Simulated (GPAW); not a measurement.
# BaHCl (P4/nmm): changed settings of a GW run in GPAW

A base run on BaHCl (P4/nmm), then changed inputs.

Method: LDA and many-body steps on it, plane waves, in GPAW 26.7.0.

## Step 1: Starting point

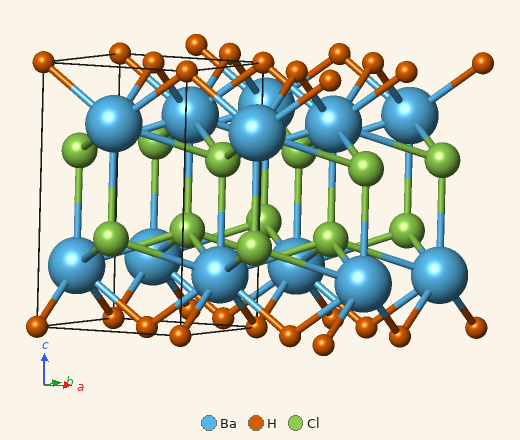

The starting structure, seen from a free direction (barium blue, hydrogen orange, chlorine green). 2×2×1 cells are drawn. Some periodic images of atoms are drawn too.

Structure file:

```cif
data_structure
_symmetry_space_group_name_H-M 'P4/nmm:1'
_symmetry_Int_Tables_number 129
_cell_length_a 4.4080
_cell_length_b 4.4080
_cell_length_c 7.2020
_cell_angle_alpha 90.000
_cell_angle_beta 90.000
_cell_angle_gamma 90.000
_cell_volume 139.94
loop_
_atom_site_label
_atom_site_type_symbol
_atom_site_symmetry_multiplicity
_atom_site_Wyckoff_symbol
_atom_site_fract_x
_atom_site_fract_y
_atom_site_fract_z
_atom_site_occupancy
Ba1 Ba 2 c 0.00000 0.50000 0.21500 1
H1 H 2 a 0.00000 0.00000 0.00000 1
Cl1 Cl 2 c 0.00000 0.50000 0.65000 1
```

The cell and positions come from the Crystallography Open Database and are kept as given unless a step says otherwise. Spin-orbit coupling is left out unless a step names it.

## Step 2: Base

This step: GPAW 26.7.0; G0W0 on LDA, plane waves, PAW.

Now the one-shot GW correction: screening in the RPA, then the self-energy of the levels asked for.

Contents of run.py:

```python
import json
import numpy as np
from gpaw.mpi import world
from gpaw.response.g0w0 import G0W0

gw = G0W0('full.gpw',
    filename='gw',
    kpts=[0, 1],
    bands=(16, 20),
    ecut=39,
    nbands=77,
    integrate_gamma='WS',
    ppa=True)
gw.calculate()
res = {mode: {k: v for k, v in r.items() if k != 'sigma_eskwn'}
       for mode, r in gw.all_results.items()}

if world.rank == 0:
    with open('result.json', 'w') as f:
        json.dump(res, f, default=lambda x: x.tolist())
```

Run with:

```sh
$ mpirun -n 4 gpaw python run.py
```

Numbers of over 12 decimals in the logs are rounded to 6 here.

What it wrote:

```text
Using integrator: PointIntegrator
FrequencyGridDescriptor(from 0.000+0.000j to 0.000+27.211j eV, 2 points)
Nonperiodic BCs:  [False False False]
Using integrator: PointIntegrator
FrequencyGridDescriptor(from 0.000+0.000j to 0.000+27.211j eV, 2 points)
Nonperiodic BCs:  [False False False]
  ___  _ _ _
 |   || | | |
 | | || | | |
 |__ ||_____|
 |___|

BZ k-points: Symmetries present (total): 8

  [... matrices ...]
8 k-points: 2 x 2 x 2 Monkhorst-Pack grid + [1/4,1/4,1/4]
6 k-points in the irreducible part of the Brillouin zone
       k-points in crystal coordinates                weights
   0:     0.00000000    0.00000000    0.00000000          1/8
   1:     0.00000000    0.00000000    0.50000000          1/8
   2:     0.50000000    0.00000000    0.00000000          2/8
   3:     0.50000000    0.00000000    0.50000000          2/8
   4:     0.50000000    0.50000000    0.00000000          1/8
   5:     0.50000000    0.50000000    0.50000000          1/8

Distributing spins, k-points and bands (1 x 2 x 4) over 4 processes
Number of blocks: 1

Quasi particle states:
k-points (IBZ indices): [0, 1]
Band range: (16, 20)
  [... matrices ...]
Computational parameters:
Plane wave cut-off: 39 eV
Number of bands: 77
Coulomb cutoff: None
Broadening: 0.1 eV

fxc modes: GW
Kernel: RPA
Using Godby-Needs plasmon-pole approximation:
  Fitting energy: i*E0, E0 = 1.000 Hartree
Summing all q:

Calculating screened Coulomb potential
No Coulomb truncation
FrequencyGridDescriptor(from 0.000+0.000j to 0.000+27.211j eV, 2 points)
Removing empty qpoint cache files...

Calculating chi0 body with:
    Ground state adapter containing:
    Number of spins: 1
    Number of kpoints: 8
    Number of irreducible kpoints: 6
    Number of completely occupied states: 18
    Number of partially occupied states: 18
    Occupied states memory: 7.209778 M / cpu

    Linear response parametrization:
    q_c: [0.0, 0.0, 0.0]
    Number of frequency points: 2
    Planewave cutoff: 39.0
    Number of bands: 77
    Number of planewaves: 75
    Broadening (eta): 1e-06
    comm.size: 4
    kncomm.size: 4
    blockcomm.size: 1

    Memory estimate of potentially large arrays:
        chi0_wGG: 0.171661 M / cpu
Integrating chi0 body.

Symmetries of q_c:
    Direct symmetries (Uq -> q): 8
    Indirect symmetries (TUq -> q): 8
In total 16 allowed symmetries.

  [... matrices ...]
6 groups of equivalent kpoints. 25.0% reduction.

Integral kind: response function
Integrating chi0 head and wings.

Symmetries of q_c:
    Direct symmetries (Uq -> q): 8
    Indirect symmetries (TUq -> q): 8
In total 16 allowed symmetries.

  [... matrices ...]
6 groups of equivalent kpoints. 25.0% reduction.

Integral kind: response function wings

Calculating chi0 body with:
    Ground state adapter containing:
    Number of spins: 1
    Number of kpoints: 8
    Number of irreducible kpoints: 6
    Number of completely occupied states: 18
    Number of partially occupied states: 18
    Occupied states memory: 7.209778 M / cpu

    Linear response parametrization:
[... the further q-points ...]

Results:
f:      Occupation numbers
eps:     KS-eigenvalues [eV]
vxc:     KS vxc [eV]
exx:     Exact exchange [eV]
sigma:   Self-energies [eV]
dsigma:  Self-energy derivatives
Z:       Renormalization factors
qp:      QP-energies [eV]

k-point 0 (0): (0.000, 0.000, 0.000)                GW
band       f     eps     vxc     exx   sigma  dsigma       Z      qp
                                                                   GW
  16   1.000   2.919 -11.676 -15.085   2.468  -0.259   0.794   2.172
  17   1.000   3.547 -10.465 -13.372   2.100  -0.247   0.802   2.900
  18   0.000   7.447 -10.205  -5.419  -3.072  -0.181   0.847   8.898
  19   0.000   8.028 -11.459  -6.430  -3.184  -0.186   0.843   9.584

k-point 1 (1): (0.000, 0.000, 0.500)                GW
band       f     eps     vxc     exx   sigma  dsigma       Z      qp
                                                                   GW
  16   1.000   3.591 -10.524 -13.506   2.155  -0.247   0.802   2.927
  17   1.000   3.841 -14.108 -17.487   2.617  -0.239   0.807   3.226
  18   0.000   6.840  -9.547  -5.026  -2.977  -0.178   0.849   8.151
  19   0.000   7.756 -10.662  -5.845  -3.236  -0.180   0.848   9.095
```

Elapsed: 12 s, on 4 MPI ranks of Arm Neoverse V1, shared host; peak memory 1.5 GiB.

Numbers from this step:

* G0W0 gap on the points computed: 4.925 eV
* least direct G0W0 gap on the computed points: 4.925 eV
* Z at the valence top: 0.8072
* Z at the conduction bottom: 0.8492
* starting gap on the mesh: 2.998 eV
* k of the valence top: 0, 0, 0.5
* k of the conduction bottom: 0, 0, 0.5

The gap on the mesh goes from 3.00 eV to 4.92 eV, a correction of +1.93 eV.

## Step 3: Fit frequency of the plasmon pole

run.py, as its differences from that of step 2:

```diff
@@ -9,6 +9,7 @@
     bands=(16, 20),
-    ecut=39,
-    nbands=77,
+    ecut=52,
+    nbands=119,
     integrate_gamma='WS',
-    ppa=True)
+    ppa=True,
+    E0=10.0)
 gw.calculate()
```

Run with:

```sh
$ mpirun -n 4 gpaw python run.py
```

What it wrote:

```text
Using integrator: PointIntegrator
FrequencyGridDescriptor(from 0.000+0.000j to 0.000+10.000j eV, 2 points)
Nonperiodic BCs:  [False False False]
Using integrator: PointIntegrator
FrequencyGridDescriptor(from 0.000+0.000j to 0.000+10.000j eV, 2 points)
Nonperiodic BCs:  [False False False]
  ___  _ _ _
 |   || | | |
 | | || | | |
 |__ ||_____|
 |___|

BZ k-points: Symmetries present (total): 8

  [... matrices ...]
8 k-points: 2 x 2 x 2 Monkhorst-Pack grid + [1/4,1/4,1/4]
6 k-points in the irreducible part of the Brillouin zone
       k-points in crystal coordinates                weights
   0:     0.00000000    0.00000000    0.00000000          1/8
   1:     0.00000000    0.00000000    0.50000000          1/8
   2:     0.50000000    0.00000000    0.00000000          2/8
   3:     0.50000000    0.00000000    0.50000000          2/8
   4:     0.50000000    0.50000000    0.00000000          1/8
   5:     0.50000000    0.50000000    0.50000000          1/8

Distributing spins, k-points and bands (1 x 2 x 4) over 4 processes
Number of blocks: 1

Quasi particle states:
k-points (IBZ indices): [0, 1]
Band range: (16, 20)
  [... matrices ...]
Computational parameters:
Plane wave cut-off: 52 eV
Number of bands: 119
Coulomb cutoff: None
Broadening: 0.1 eV

fxc modes: GW
Kernel: RPA
Using Godby-Needs plasmon-pole approximation:
  Fitting energy: i*E0, E0 = 0.367 Hartree
Summing all q:

Calculating screened Coulomb potential
No Coulomb truncation
FrequencyGridDescriptor(from 0.000+0.000j to 0.000+10.000j eV, 2 points)
Removing empty qpoint cache files...

Calculating chi0 body with:
    Ground state adapter containing:
    Number of spins: 1
    Number of kpoints: 8
    Number of irreducible kpoints: 6
    Number of completely occupied states: 18
[...]
Number of frequency points: 2
    Planewave cutoff: 52.0
    Number of bands: 119
    Number of planewaves: 125
    Broadening (eta): 1e-06
    comm.size: 4
    kncomm.size: 4
    blockcomm.size: 1

    Memory estimate of potentially large arrays:
        chi0_wGG: 0.476837 M / cpu
Integrating chi0 body.

Symmetries of q_c:
    Direct symmetries (Uq -> q): 8
    Indirect symmetries (TUq -> q): 8
In total 16 allowed symmetries.

  [... matrices ...]
6 groups of equivalent kpoints. 25.0% reduction.

Integral kind: response function
Integrating chi0 head and wings.

Symmetries of q_c:
    Direct symmetries (Uq -> q): 8
    Indirect symmetries (TUq -> q): 8
In total 16 allowed symmetries.

  [... matrices ...]
6 groups of equivalent kpoints. 25.0% reduction.

Integral kind: response function wings

Calculating chi0 body with:
    Ground state adapter containing:
    Number of spins: 1
    Number of kpoints: 8
    Number of irreducible kpoints: 6
    Number of completely occupied states: 18
    Number of partially occupied states: 18
    Occupied states memory: 7.209778 M / cpu

    Linear response parametrization:
[... the further q-points ...]

Results:
f:      Occupation numbers
eps:     KS-eigenvalues [eV]
vxc:     KS vxc [eV]
exx:     Exact exchange [eV]
sigma:   Self-energies [eV]
dsigma:  Self-energy derivatives
Z:       Renormalization factors
qp:      QP-energies [eV]

k-point 0 (0): (0.000, 0.000, 0.000)                GW
band       f     eps     vxc     exx   sigma  dsigma       Z      qp
                                                                   GW
  16   1.000   2.919 -11.676 -15.085   2.364  -0.296   0.772   2.113
  17   1.000   3.547 -10.465 -13.372   1.951  -0.289   0.776   2.806
  18   0.000   7.447 -10.205  -5.419  -3.199  -0.196   0.836   8.773
[...]
k-point 1 (1): (0.000, 0.000, 0.500)                GW
band       f     eps     vxc     exx   sigma  dsigma       Z      qp
                                                                   GW
[...]
18   0.000   6.840  -9.547  -5.026  -3.084  -0.206   0.829   8.031
  19   0.000   7.756 -10.662  -5.845  -3.349  -0.211   0.826   8.968
```

Elapsed: 18 s, on 4 MPI ranks; peak memory 1.4 GiB; 72 s of CPU time.

Numbers from this step:

| Quantity | Value |
| --- | --- |
| G0W0 gap on the points computed | 4.912 eV |
| least direct G0W0 gap on the computed points | 4.912 eV |
| Z at the valence top | 0.7793 |
| Z at the conduction bottom | 0.8293 |
| starting gap on the mesh | 2.998 eV |
| k of the valence top | 0, 0, 0.5 |
| k of the conduction bottom | 0, 0, 0.5 |

Against G0W0 in GPAW (2×2×2 mesh, 77 bands, screening to 39 eV, Godby-Needs plasmon pole), the gap moves by −0.013 eV.

## Step 4: Unknown treatment of q = 0

run.py, as its differences from that of step 3:

```diff
@@ -11,5 +11,4 @@
     nbands=119,
-    integrate_gamma='WS',
-    ppa=True,
-    E0=10.0)
+    integrate_gamma='analytic',
+    ppa=True)
 gw.calculate()
```

Run with:

```sh
$ mpirun -n 4 gpaw python run.py
```

What it wrote:

```text

--- the script ended with ---
KeyError: 'analytic'
```

Wall time 12 s (4 MPI ranks); peak memory 0.48 GiB.

The run stopped with an error after 12 s.

The fault put into this input: unknown treatment of q = 0.

## Step 5: The runs together

Times are wall times on 4 MPI ranks of Arm Neoverse V1, shared host, good to a factor of about two.

| run | mesh | bands | screening cutoff (eV) | DFT gap (eV) | gap on the mesh (eV) | direct (eV) | time |
| --- | --- | --- | --- | --- | --- | --- | --- |
| base | 2×2×2 | 77 | 39 | 2.998 | 4.925 | 4.925 | 12 s |
| fit frequency of the plasmon pole | 2×2×2 | 119 | 52 | 2.998 | 4.912 | 4.912 | 18 s |

## Step 6: Summary of results

| Quantity | Value |
| --- | --- |
| base | 4.925 eV |
| fit frequency of the plasmon pole | 4.912 eV |
| known limits | not at the basis limit; no spin-orbit coupling; coarse k mesh |

What this shows: Fit frequency of the plasmon pole: −0.013 eV against base (keys changed: ecut_chi, nbands and E0; the shift is their joint effect). Bands and cutoff are finite, so the gap is not at the basis limit. The miss can reach some tenths of an eV and take either sign; the mesh is an error of its own. These stock PAW sets were not made for GW. In the G0W0 runs levels were corrected at 2 k points alone, so a gap called «on the mesh» is the least over those, and an edge elsewhere would be missed. The 2×2×2 mesh is coarse for this cell, which bears on the long-range parts of exchange and screening. The many-body steps are scalar-relativistic: spin-orbit coupling is not in them.

[Paths, hosts, dates, memory and timing lines, banners, echoed tables and standing remarks are left out of the program output.]

[Logs are printed without paths, hosts, clocks, repeated set-up lines and the standing remarks that a program may print on its own settings, such as how far it seeks lower states.]

[Runs of the session that timed out or met a known fault of the program may be left out.]

[Hosts, paths, dates, database ids (printed as entryN), source tags and the programs' standing remarks are cut or masked in the printed files.]
